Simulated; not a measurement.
Al$_{15}$SiO$_{24}$: field-gradient calculation (part 3 of 3)

Al$_{15}$SiO$_{24}$ (defect cell, 40 atoms in the cell); DFT, PBE, plane waves, PAW, spin-polarised; cutoff 420 eV, 3×3×3 k-mesh, Fermi–Dirac smearing of 0.01 eV, collinear spins. The structure derives from a Materials Project entry. The settings are looser than a standard set-up, so the numbers are not reference values.

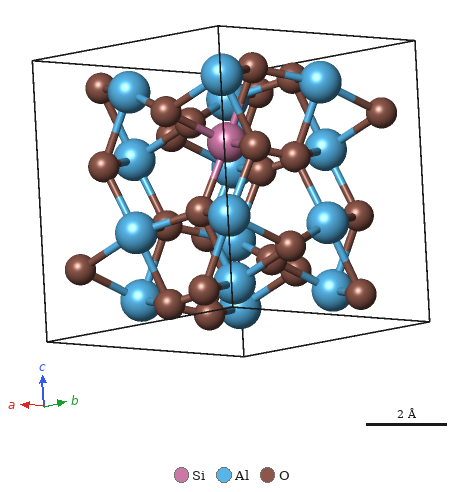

Figure 1. The structure as given in the input (ball-and-stick view of the cell of the calculation, seen at an oblique angle).

## File populations.tsv, continued
```
33	O	0_2S	-	0.811604	0.811208
33	O	1_2P	-	2.586665	2.585894
34	O	0_2S	-	0.812473	0.811573
34	O	1_2P	-	2.586892	2.585421
35	O	0_2S	-	0.812786	0.811683
35	O	1_2P	-	2.586421	2.584784
36	O	0_2S	-	0.831210	0.818336
36	O	1_2P	-	2.560192	2.540659
37	O	0_2S	-	0.812786	0.811683
37	O	1_2P	-	2.586421	2.584784
38	O	0_2S	-	0.811604	0.811208
38	O	1_2P	-	2.586665	2.585894
39	O	0_2S	-	0.812473	0.811573
39	O	1_2P	-	2.586892	2.585421
```

## Results in brief

| quantity | value |
| --- | --- |
| outcome | converged |
| electrons treated | 193 |
| free energy | −22371.4349 eV |
| Fermi energy | 13.618 eV |
| net moment of the cell | 0.48 μB |
| integrated absolute moment | 0.51 μB |
| pressure | 3.51 GPa |
| field gradient V_zz (10²¹ V/m²) | Si 0.50, Al 0.53, Al 0.53, Al 0.53, Al 0.61, Al 0.54, Al 0.54, Al 0.54 (the first 8 of 40 sites) |
| largest force (length of the vector) | 0.483 eV/Å |
| wall time | 3 min |
| peak memory | 1 GiB |

## Notes

Settings noted for this run: scf.convergence.dr2_threshold = 0.0001, scf.eigensolver.kind = "davidson", basis.precision = "f64". These settings are looser than, or depart from, a standard set-up, so the numbers are not reference values for this system. The program warns: the SCF threshold is loose for the printed forces; the SCF threshold is looser than advised for the printed stress.

Hardware used: one thread of Arm Neoverse V2. The host was shared with other jobs. The program was a development build.
